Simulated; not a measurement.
# Single-point calculation of CuO (part 2 of 2)

CuO (Cc, 8 atoms in the cell); DFT PBE+U, scalar-relativistic, plane waves, PAW, Ueff = 7 eV on Cu atom 1 d; Ueff = 7 eV on Cu atom 2 d; Ueff = 7 eV on Cu atom 5 d; Ueff = 7 eV on Cu atom 6 d, spin-polarised; cutoff 420 eV, 7×7×4 k-mesh, Gaussian smearing of 0.05 eV, collinear spins. The structure derives from an entry of the Crystallography Open Database. It belongs to a series of runs on one base structure; here: natural orbitals of the symmetric run, filled by rank.

Geometry of the input (Å; fractional positions):
```
4.6893  0.0000  0.0000
4.6893  3.4268  0.0000
-0.8605  0.0000  5.0594
Cu 0.0032  0.2468  0.0000
Cu 0.4968  0.7532  0.5000
O  0.5714  0.9171  0.2537
O  0.4056  0.0829  0.7537
Cu 0.0032  0.7468  0.0000
Cu 0.4968  0.2532  0.5000
O  0.5714  0.4171  0.2537
O  0.4056  0.5829  0.7537
```

Output, continued:
```
--- Specified on-site occupations, and those of the state reported ---
  electrons in the specified blocks: 35.0000 specified, 37.4666 found
  site 0 (l=d) ↓: largest change of an orbital's occupation 0.4050; electrons 3.9000 specified, 4.4021 found; spectral distance 0.4081
  site 1 (l=d) ↓: largest change of an orbital's occupation 0.4050; electrons 3.9000 specified, 4.4021 found; spectral distance 0.4081
  site 4 (l=d) ↑: largest change of an orbital's occupation 0.4050; electrons 3.9000 specified, 4.4021 found; spectral distance 0.4081
  site 5 (l=d) ↑: largest change of an orbital's occupation 0.4050; electrons 3.9000 specified, 4.4021 found; spectral distance 0.4081
  site 0 (l=d) ↑: largest change of an orbital's occupation 0.0283; electrons 4.8500 specified, 4.9646 found; spectral distance 0.0529
  site 1 (l=d) ↑: largest change of an orbital's occupation 0.0283; electrons 4.8500 specified, 4.9646 found; spectral distance 0.0529
  site 4 (l=d) ↓: largest change of an orbital's occupation 0.0283; electrons 4.8500 specified, 4.9646 found; spectral distance 0.0529
  site 5 (l=d) ↓: largest change of an orbital's occupation 0.0283; electrons 4.8500 specified, 4.9646 found; spectral distance 0.0529
--- Forces (eV/Å), atoms counted from 1 ---
  atom   1  Cu    -0.77523423     0.36888788     0.30573465
  atom   2  Cu    -0.77523423    -0.36888788     0.30573465
  atom   3  O      0.77523491     0.01255505    -0.30573537
  atom   4  O      0.77523491    -0.01255505    -0.30573537
  atom   5  Cu    -0.77523423     0.36888788     0.30573465
  atom   6  Cu    -0.77523423    -0.36888788     0.30573465
  atom   7  O      0.77523491     0.01255505    -0.30573537
  atom   8  O      0.77523491    -0.01255505    -0.30573537
  max |Σ_I F_I| component: 2.89e-6 eV/Å
--- Stress (GPa, compression-positive) ---
        8.994161       0.000000      -1.382454
        0.000000       7.629309       0.000000
       -1.382612       0.000000       9.420287
  P = ⅓ Tr σ = 8.6813 GPa (86.813 kbar)
--- Band table (eV; the first three rows and the last of 120) ---
  k-point 0 ↑: bands = ["-101.0356", "-101.0352", "-100.2266", "-100.2265", "-58.7548", "-58.7542", "-58.7463", "-58.7420", "-57.7221", "-57.7195", "-57.7132", "-57.7105", "-57.6766", "-57.6750", "-57.3957", "-57.3942", "-7.5984", "-6.2193", "-6.1894", "-6.0850", "2.9961", "3.5601", "3.8335", "4.1648", "4.6174", "5.1831", "5.3738", "5.5527", "5.5988", "5.8543", "5.9831", "6.0934", "6.1325", "6.2264", "6.2928", "6.3696", "6.4390", "6.5765", "6.7328", "7.7305", "7.9604", "8.1213", "8.5249", "8.6182", "9.3548", "9.3641", "9.4048", "9.8240", "10.2701", "11.4661", "13.2646", "13.5409", "13.6689", "15.5328", "18.2333", "19.1639", "20.3474", "20.6935", "22.2318", "23.5754", "24.6944", "25.4875", "26.2350"]
  k-point 1 ↑: bands = ["-101.0353", "-101.0350", "-100.2264", "-100.2263", "-58.7545", "-58.7541", "-58.7459", "-58.7428", "-57.7214", "-57.7196", "-57.7132", "-57.7112", "-57.6765", "-57.6753", "-57.3955", "-57.3944", "-7.4219", "-6.4272", "-6.2078", "-6.1194", "3.4480", "3.7938", "3.9544", "4.3298", "4.5169", "5.0630", "5.2825", "5.4211", "5.4978", "5.6478", "5.7452", "6.0108", "6.0635", "6.2419", "6.2710", "6.3823", "6.3834", "6.4904", "6.9889", "7.8187", "7.9149", "7.9680", "8.5113", "8.8527", "9.0201", "9.4306", "9.6583", "9.7176", "10.2457", "11.1834", "13.1361", "13.3022", "14.4795", "16.1110", "17.3818", "18.7972", "20.4172", "21.5777", "21.9586", "24.4225", "24.8473", "25.5077", "26.8722"]
  k-point 2 ↑: bands = ["-101.0349", "-101.0349", "-100.2261", "-100.2261", "-58.7541", "-58.7541", "-58.7446", "-58.7446", "-57.7201", "-57.7201", "-57.7126", "-57.7126", "-57.6759", "-57.6759", "-57.3950", "-57.3950", "-6.9585", "-6.9585", "-6.1702", "-6.1702", "4.1442", "4.1442", "4.4293", "4.4293", "4.5256", "4.5256", "4.9130", "4.9130", "5.4632", "5.4632", "5.8666", "5.8666", "6.1803", "6.1803", "6.2783", "6.2783", "6.3840", "6.3840", "7.4066", "7.4066", "8.0652", "8.0652", "8.2938", "8.2938", "9.4319", "9.4319", "9.9261", "9.9261", "10.5087", "10.5087", "13.0108", "13.0108", "15.9926", "15.9926", "17.3746", "17.3746", "21.1973", "21.1973", "23.8654", "23.8654", "25.1161", "25.1161", "26.4179"]
  k-point 59 ↓: bands = ["-101.0348", "-101.0344", "-100.2261", "-100.2259", "-58.7546", "-58.7542", "-58.7460", "-58.7428", "-57.7215", "-57.7196", "-57.7134", "-57.7113", "-57.6766", "-57.6755", "-57.3957", "-57.3947", "-7.0346", "-6.6726", "-6.4096", "-6.1496", "3.7864", "3.8332", "4.2075", "4.6353", "4.7978", "5.0218", "5.2401", "5.4815", "5.5049", "5.6182", "5.6539", "5.7331", "5.8635", "5.9505", "6.0526", "6.2603", "6.4202", "6.4817", "7.1778", "7.2920", "7.9557", "8.1686", "8.4464", "8.7211", "9.3106", "9.3552", "9.5921", "9.6047", "10.2114", "10.7547", "12.4818", "12.9111", "16.1953", "16.7736", "18.0685", "18.6721", "21.4575", "21.5843", "23.3764", "23.3807", "24.6104", "25.2392", "25.9778"]
Occupation matrices written to [file]
--- Löwdin populations: 8 sites ---
  site symbol       q [e]    m [muB]
     0     Cu     17.9317     0.5474
     1     Cu     17.9317     0.5474
     2      O      6.9536     0.0278
     3      O      6.9536     0.0278
     4     Cu     17.9317    -0.5474
     5     Cu     17.9317    -0.5474
     6      O      6.9536    -0.0278
     7      O      6.9536    -0.0278
  spilling = 0.004586 (of n_electrons = 100.000000)
--- Occupation matrices: 4 shells (run DFT+U table (all-electron-ortho-atomic); ε = 5.87e-3) ---
  Cu0 d_3D: site group C1 (1)
  Cu0 d_3D up     Tr n = 4.9646  λ = 0.984 0.987 0.997 0.998 0.998  [2× xy 0.35 A(1.00) | 3× z2 0.30 A(1.00)]
  Cu0 d_3D dn     Tr n = 4.4021  λ = 0.425 0.984 0.997 0.998 0.999  [xz 0.60 A(1.00) | xy 0.73 A(1.00) | 3× z2 0.30 A(1.00)]
  specified occupation → Cu0 d_3D up: matrix, ‖Δ‖_F = 0.0529, Tr Δ = -0.1146, displaced = 0.0573, d_λ = 0.0529; orbital distance = 0.0000
  specified occupation → Cu0 d_3D dn: matrix, ‖Δ‖_F = 0.4081, Tr Δ = -0.5021, displaced = 0.2510, d_λ = 0.4081; orbital distance = 0.0010
  Cu1 d_3D: site group C1 (1)
  Cu1 d_3D up     Tr n = 4.9646  λ = 0.984 0.987 0.997 0.998 0.998  [2× xy 0.35 A(1.00) | 3× z2 0.30 A(1.00)]
  Cu1 d_3D dn     Tr n = 4.4021  λ = 0.425 0.984 0.997 0.998 0.999  [xz 0.60 A(1.00) | xy 0.73 A(1.00) | 3× z2 0.30 A(1.00)]
  specified occupation → Cu1 d_3D up: matrix, ‖Δ‖_F = 0.0529, Tr Δ = -0.1146, displaced = 0.0573, d_λ = 0.0529; orbital distance = 0.0000
  specified occupation → Cu1 d_3D dn: matrix, ‖Δ‖_F = 0.4081, Tr Δ = -0.5021, displaced = 0.2510, d_λ = 0.4081; orbital distance = 0.0010
  Cu4 d_3D: site group C1 (1)
  Cu4 d_3D up     Tr n = 4.4021  λ = 0.425 0.984 0.997 0.998 0.999  [xz 0.60 A(1.00) | xy 0.73 A(1.00) | 3× z2 0.30 A(1.00)]
  Cu4 d_3D dn     Tr n = 4.9646  λ = 0.984 0.987 0.997 0.998 0.998  [2× xy 0.35 A(1.00) | 3× z2 0.30 A(1.00)]
  specified occupation → Cu4 d_3D up: matrix, ‖Δ‖_F = 0.4081, Tr Δ = -0.5021, displaced = 0.2510, d_λ = 0.4081; orbital distance = 0.0010
  specified occupation → Cu4 d_3D dn: matrix, ‖Δ‖_F = 0.0529, Tr Δ = -0.1146, displaced = 0.0573, d_λ = 0.0529; orbital distance = 0.0000
  Cu5 d_3D: site group C1 (1)
  Cu5 d_3D up     Tr n = 4.4021  λ = 0.425 0.984 0.997 0.998 0.999  [xz 0.60 A(1.00) | xy 0.73 A(1.00) | 3× z2 0.30 A(1.00)]
  Cu5 d_3D dn     Tr n = 4.9646  λ = 0.984 0.987 0.997 0.998 0.998  [2× xy 0.35 A(1.00) | 3× z2 0.30 A(1.00)]
  specified occupation → Cu5 d_3D up: matrix, ‖Δ‖_F = 0.4081, Tr Δ = -0.5021, displaced = 0.2510, d_λ = 0.4081; orbital distance = 0.0010
  specified occupation → Cu5 d_3D dn: matrix, ‖Δ‖_F = 0.0529, Tr Δ = -0.1146, displaced = 0.0573, d_λ = 0.0529; orbital distance = 0.0000
  Tr n, λ and their labels are of the run-group-symmetrised matrices; stabiliser: 4 of 8 elements of G0×{1,Θ} (closed), max defect 1.6e-15 at τ = 1.2e-3
```

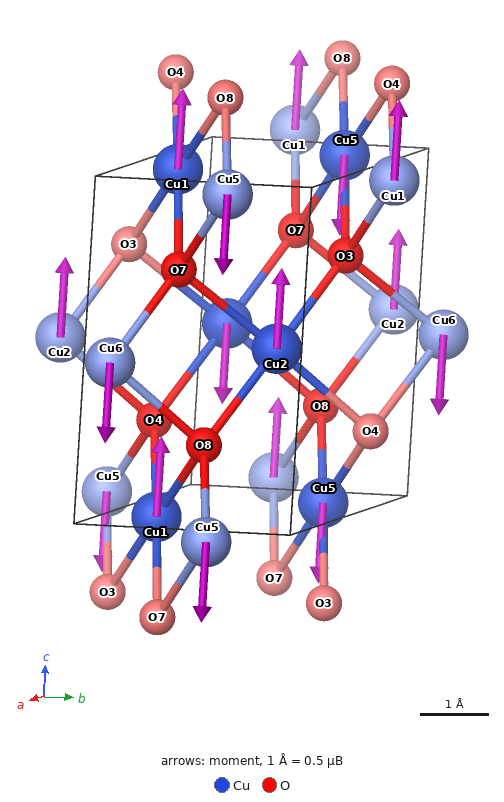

Fig. 1: Magnetic moments of the sites as pink arrows (ball-and-stick view of the cell of the calculation, set on other vectors, seen slightly off an axis; neighbours outside the cell are drawn fainter; atoms are numbered from 1 in the order of the input); small moments hardly show. The run is collinear, so the axis drawn is arbitrary. Site moments: Cu6 (−0.60 μB); Cu1, Cu2 (0.60 μB); Cu5 (−0.60 μB). They are counted near the atoms and needn't add up to the moment of the cell.

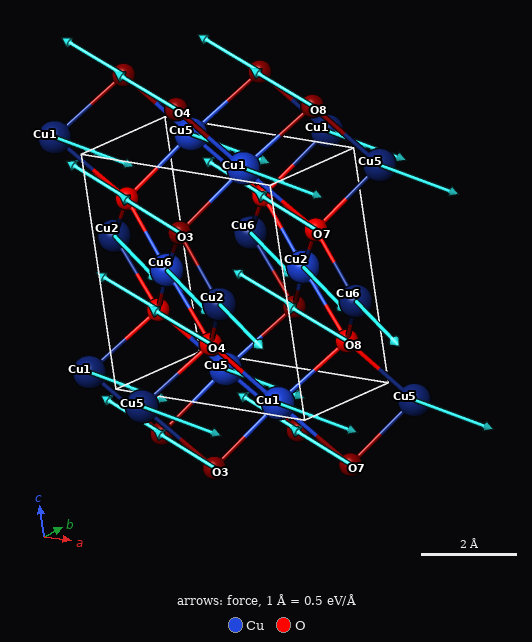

Fig. 2: Forces on the atoms as teal arrows (ball-and-stick view of the cell of the calculation, set on other vectors, seen at an oblique angle; neighbours outside the cell are drawn fainter; atoms are numbered from 1 in the order of the input). The largest act on all 4 Cu atoms (0.91 eV/Å); all 4 O atoms (0.83 eV/Å). The geometry is not a stationary point of this energy.

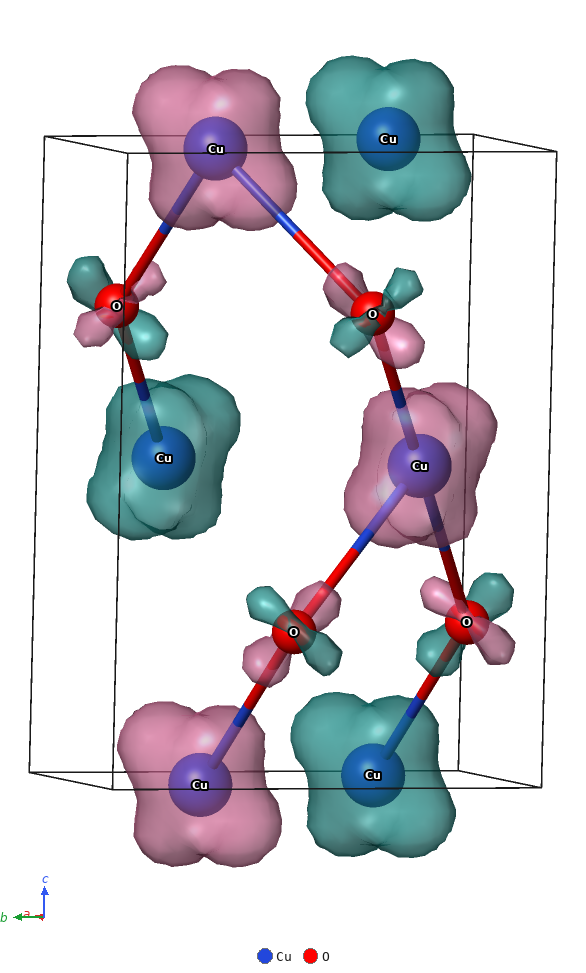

Fig. 3: Isosurfaces of the magnetisation density (up minus down) at +0.15 (teal) and −0.15 e/Å³ (pink), seen at an oblique angle. Sticks mark near contacts. The outline is the cell set on symmetry axes of the magnetic structure. The cell of the calculation (8 atoms) carries 0.0 μB net. In a PAW calculation such maps are meaningful between the atoms, not at the nuclei.

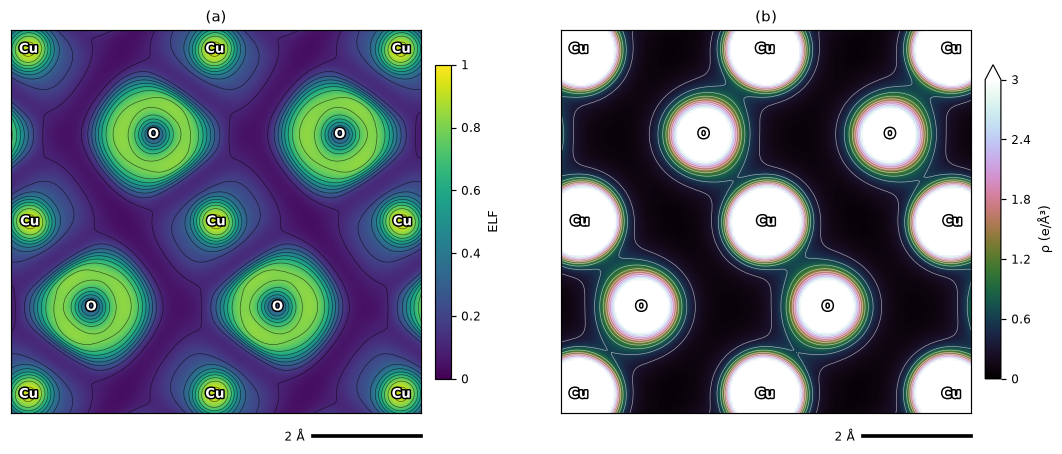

Fig. 4: (a) electron localisation function; (b) valence charge density (pseudo) on the (101̄) plane of the conventional cell of the magnetic structure. Atoms in the plane: Cu and O. Cu–O (1.93 Å): ρ is about 0.67 e/Å³ halfway; the ELF is about 0.20 at the midpoint. Cu–O (1.98 Å): ρ at the midpoint is about 0.61 e/Å³; the ELF is about 0.20 at the midpoint. Away from the nuclei the density in this plane falls to 0.06 e/Å³ at its lowest. The strong features right at Cu lie inside the PAW spheres (semicore, d or f shells) and say nothing about bonding.

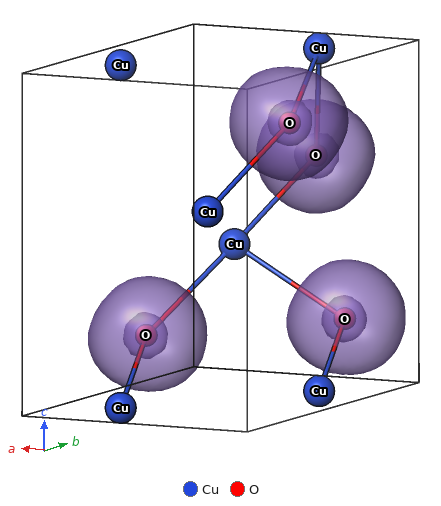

Fig. 5: Isosurface of the ELF at 0.65 (purple), seen at an oblique angle. Core shells and regions of very low density are left out. Sticks mark near contacts. The outline is the cell set on symmetry axes of the magnetic structure. Profiles from the grid: Cu–O (1.91 Å): the ELF is about 0.20 at the midpoint. Cu–O (1.98 Å): the ELF is about 0.20 at the midpoint.

Results in brief:

| quantity | value |
| --- | --- |
| outcome | converged |
| space group (tolerance 0.01 Å) | Cc (9) |
| electrons treated | 100 |
| free energy | −28759.7345 eV |
| Fermi energy | 11.959 eV |
| gap on the k-point mesh | 0.99 eV |
| net moment of the cell | 0.00 μB |
| integrated absolute moment | 3.10 μB |
| pressure | 8.68 GPa |
| largest force (length of the vector) | 0.911 eV/Å |
| wall time | 30 s (CPU time 1.9 min) |
| peak memory | 0.74 GiB |

Remarks:

The cell is under a pressure of 8.7 GPa at this level, so it is not at its equilibrium volume.

Hardware used: 4 threads of Arm Neoverse V1. The host was shared, and the program was a development build.
